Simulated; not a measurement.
# Lattice dynamics of BaS (Fm-3m), part 3 of 3

Aim: the vibrations of BaS (Fm-3m), their spectra, and whether the structure is stable.

DFT LDA, scalar-relativistic, plane waves, PAW; PAW set soft_1.

So far. Step 3 (Tight relaxation): The forces vanish by symmetry and the pressure is 0.001 GPa, within the tolerances set. The cell now holds 30.83 Å³/atom. Step 4 (Zone-centre response): Before it was imposed, the acoustic sum rule was missed by 3.3e-4 eV/Å² and the charge sum rule by 5.8e-4 e. Small misses are needed for a sound result but don't prove that mesh and cutoff are converged. The lowest optical mode is real, 151 cm⁻¹. The relaxed cell has a = 6.272 Å (conventional setting).

**5. Response at finite wavevector (continued)**

The phonon density of states has structure finer than the step of the table below, so its rows give means over 20 cm⁻¹, whole bins alone (the curve runs from 1 to 253 cm⁻¹). Peaks (cm⁻¹: height): 79.0: 0.108, 111.0: 0.0559, 173.0: 0.194.

Tetrahedra on a 20×20×20 mesh, mean over bins of 2 cm-1. Interpolated from a 4×4×4 q mesh. Table of phonon density of states by wavenumber; means over each step:

```
wavenumber (cm⁻¹)  phonon density of states (1/cm⁻¹/cell)
               20                                 0.00134
               40                                 0.00760
               60                                  0.0295
               80                                  0.0625
              100                                  0.0227
              120                                  0.0250
              140                                 0.00150
              160                                  0.0581
              180                                  0.0479
              200                                  0.0156
              220                                  0.0187
              240                                 0.00916
```

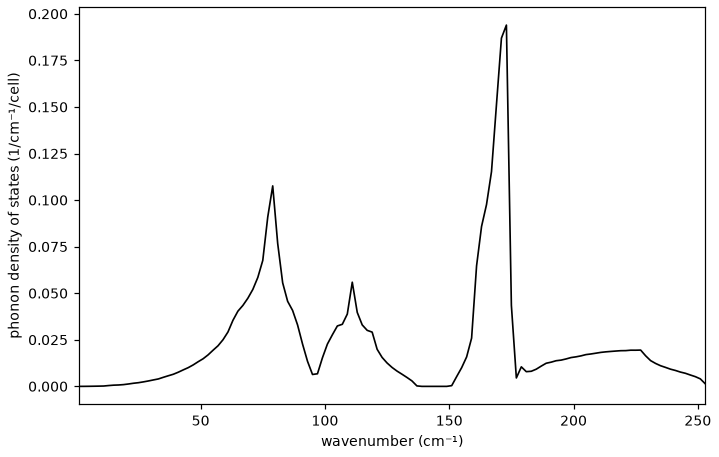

Phonon density of states, plotted against wavenumber.

The partial phonon density of states has structure finer than the step of the table below, so its rows give means over 20 cm⁻¹, whole bins alone (the curve runs from -10 to 270 cm⁻¹). Peaks (cm⁻¹: height): Ba 78.2: 0.0877, 111.7: 0.0433; S 171.7: 0.156.

Phonopy on the run's constants, 15x15x15 mesh, Gaussian sigma 2.0 cm-1. Interpolated from a 4×4×4 q mesh. Partial phonon density of states against wavenumber; means over each step; values in 1/cm⁻¹/cell:

| wavenumber (cm⁻¹) | Ba | S |
| --- | --- | --- |
| 0 | 3.7e-5 | 8.0e-6 |
| 20 | 0.00120 | 2.5e-4 |
| 40 | 0.00650 | 0.00113 |
| 60 | 0.0264 | 0.00328 |
| 80 | 0.0584 | 0.00303 |
| 100 | 0.0219 | 0.00149 |
| 120 | 0.0235 | 0.00113 |
| 140 | 0.00172 | 1.1e-4 |
| 160 | 0.00574 | 0.0530 |
| 180 | 0.00242 | 0.0451 |
| 200 | 3.0e-4 | 0.0152 |
| 220 | 6.8e-4 | 0.0178 |
| 240 | 0.00109 | 0.00813 |
| 260 | 1.2e-4 | 5.6e-4 |

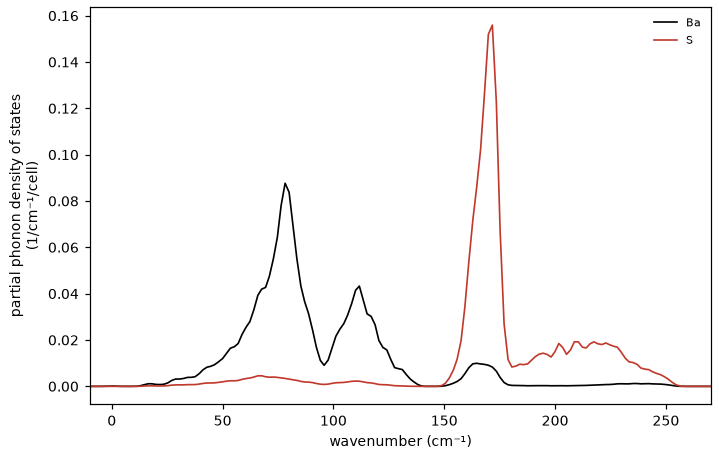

Partial phonon density of states, plotted against wavenumber.

Second derivatives of the energy by pair, one row for each kind of neighbour of each atom listed. Each entry sums the pair over the periodic images of the supercell that the q mesh stands for, and in a polar crystal it holds the long-range dipole part too. Force constants by pair, by row:

```
atom  neighbour  distance (Å)  third of the trace (eV/Å²)  along the pair's line (eV/Å²)
 Ba1     itself             0                       4.716                              –
 Ba1          S         3.136                     -0.5524                        -0.9933
 Ba1         Ba         4.435                     -0.0902                        -0.7898
 Ba1          S         5.431                     4.00e-4                         0.1977
 Ba1         Ba         6.272                     -0.0963                        -0.3645
 Ba1          S         7.012                      0.0247                         0.1484
  S2     itself             0                       3.786                              –
  S2         Ba         3.136                     -0.5524                        -0.9933
  S2          S         4.435                     9.00e-4                        -0.3348
  S2         Ba         5.431                     4.00e-4                         0.1977
  S2          S         6.272                     -0.1335                        -0.4082
  S2         Ba         7.012                      0.0247                         0.1484
```

Harmonic thermodynamic functions per atom, from the density of states. Interpolated from a 4×4×4 q mesh. Thermodynamic functions, by row:

| T (K) | F_vib (meV/atom) | S (J/mol-atom/K) | C_V (J/mol-atom/K) |
| --- | --- | --- | --- |
| 0 | 24.82 | 0 | 0 |
| 50 | 23.99 | 5.198 | 9.787 |
| 100 | 18.72 | 15.01 | 18.22 |
| 200 | -4.94 | 29.51 | 22.87 |
| 300 | -40.75 | 39.03 | 23.98 |
| 400 | -84.98 | 46 | 24.39 |
| 500 | -135.6 | 51.46 | 24.59 |
| 600 | -191.3 | 55.96 | 24.7 |
| 700 | -251.3 | 59.77 | 24.76 |
| 800 | -315 | 63.08 | 24.8 |
| 900 | -381.9 | 66 | 24.83 |
| 1000 | -451.7 | 68.62 | 24.85 |

Harmonic mean-square displacement, third of the trace. Interpolated from a 4×4×4 q mesh. Mean square displacements, by row:

```
T (K)  Ba1 U_eq (Å²)  S2 U_eq (Å²)
    0        0.00153       0.00326
  100        0.00335       0.00463
  300        0.00928       0.01087
  600        0.01842       0.02113
```

Symmetry leaves 8 wavevectors to solve. The lowest mode among them, the acoustic zeros apart, lies at q = (0, 0.25, 0.25) and is real, 45.4 cm⁻¹.

**6. Results**

```
space group after relaxation (within 0.01 Å)            : Fm-3m
volume per atom                                         : 30.8 Å³
gap on the k-mesh                                       : 1.92 eV
highest optical mode at the zone centre (no LO-TO term) : 151 cm⁻¹
top of the zone-centre spectrum with the field          : 254 cm⁻¹
lowest optical zone-centre mode                         : 151 cm⁻¹
mean high-frequency dielectric constant                 : 5.13
mean static dielectric constant                         : 14.4
largest Born charge (third of the trace)                : 2.63 e
lowest mode on the q mesh (acoustic modes at Γ apart)   : 45.4 cm⁻¹
highest frequency on the path or at a solved wavevector : 254 cm⁻¹
zero-point energy per atom                              : 24.8 meV
heat capacity at 300 K                                  : 24.0 J/(mol atoms K)
vibrational entropy at 300 K                            : 39.0 J/(mol atoms K)
Debye temperature (second moment)                       : 268 K
imaginary modes on the 4×4×4 q mesh                     : none
```

What this shows: The structure is a minimum as far as tested: no mode is imaginary at the 8 irreducible wavevectors of the 4×4×4 mesh, and the softest away from the acoustic zeros lies at 45 cm⁻¹. Without the field, the optical modes at Γ form one degenerate level at 151 cm⁻¹. The highest mode in this list at Γ, 151.4 cm⁻¹, is mostly motion of S (81 % of the kinetic energy). With the macroscopic field of the longitudinal modes the top of the zone-centre spectrum lies at 254 cm⁻¹, against 151 cm⁻¹ without it. Lattice motion raises the mean dielectric constant from 5.130 to 14.39. The strongest infrared line is at 151 cm⁻¹. No mode is Raman active to first order. On the path and the mesh, the widest gap between branches runs from 137 to 151 cm⁻¹. Spin-orbit coupling is left out, which can matter for the heavy elements here. The PAW files were made for PBE and serve the other functionals too. These are harmonic frequencies at zero temperature: anharmonic shifts, linewidths and thermal expansion are left out.

Measured cost of this study's runs, whether or not they are used above (LDA, BaS, 2 atoms, cutoff 420 eV), all on 4 threads of AMD EPYC 9R14 (Zen 4), shared host:

| run | k-mesh | q-mesh | runs | wall time |
| --- | --- | --- | --- | --- |
| SCF | 6×6×6 | – | 1 | 0.41 s |
| cell relaxation | 8×8×8 | – | 2 | 0.88 to 2 s each |
| DFPT phonons and Raman tensors | 8×8×8 | – | 1 | 45 s |
| DFPT phonons | 8×8×8 | 4×4×4 | 3 | 49 to 60 s each |
| SCF | 8×8×8 | – | 2 | 0.42 to 0.46 s each |

[Logs are printed without paths, hosts, clocks, repeated set-up lines and the standing remarks that a program may print on its own settings, such as how far it seeks lower states.]

[Hosts, paths, dates, database ids (printed as entryN), source tags and the programs' standing remarks are cut or masked in the printed files.]
